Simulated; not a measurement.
# WSi₂: phonon widths from electron–phonon coupling

WSi₂ in the tetragonal space group I4/mmm, with a = 3.229 Å and c = 7.869 Å. Computed with PBE: phonons by linear response on 6 × 6 × 6 wavevectors and couplings interpolated to a 24 × 24 × 24 mesh, at the computed lattice constants. The area of each dot shows the half width of that phonon.

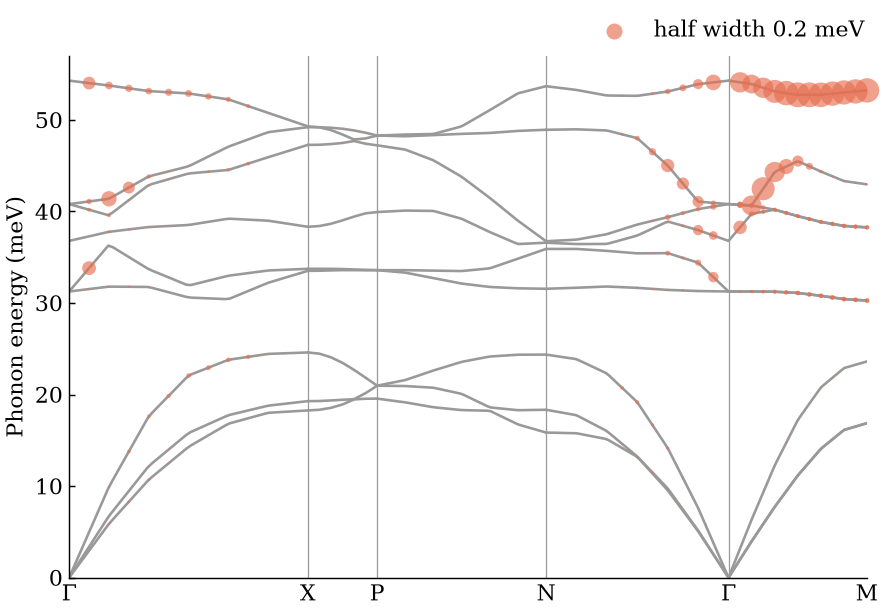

Phonons decay into electron–hole pairs, which gives them a width. The largest half width on these lines is 0.48 meV, for a phonon of 52.7 meV between M and Γ, about 50 % of the way from M. Dots stand at the 44 wavevectors for which widths are at hand; bare stretches of the lines say nothing on damping. Summed over the whole zone the coupling constant is λ = 0.09. Halving the mesh of the coupling within this run changes λ by 2 %, so it is settled no better than that.

Spin–orbit coupling is left out; with W in the crystal it can change these values noticeably.

Run time: 6 min on 1 × NVIDIA GB200 (shared by up to 2 runs) with 16 threads of Arm Neoverse V2, shared host (DFPT phonons and electron-phonon coupling, PBE, Si2W, 3 atoms, k-mesh 18×18×18, cutoff 420 eV, q-mesh 6×6×6, dense mesh 24×24×24).
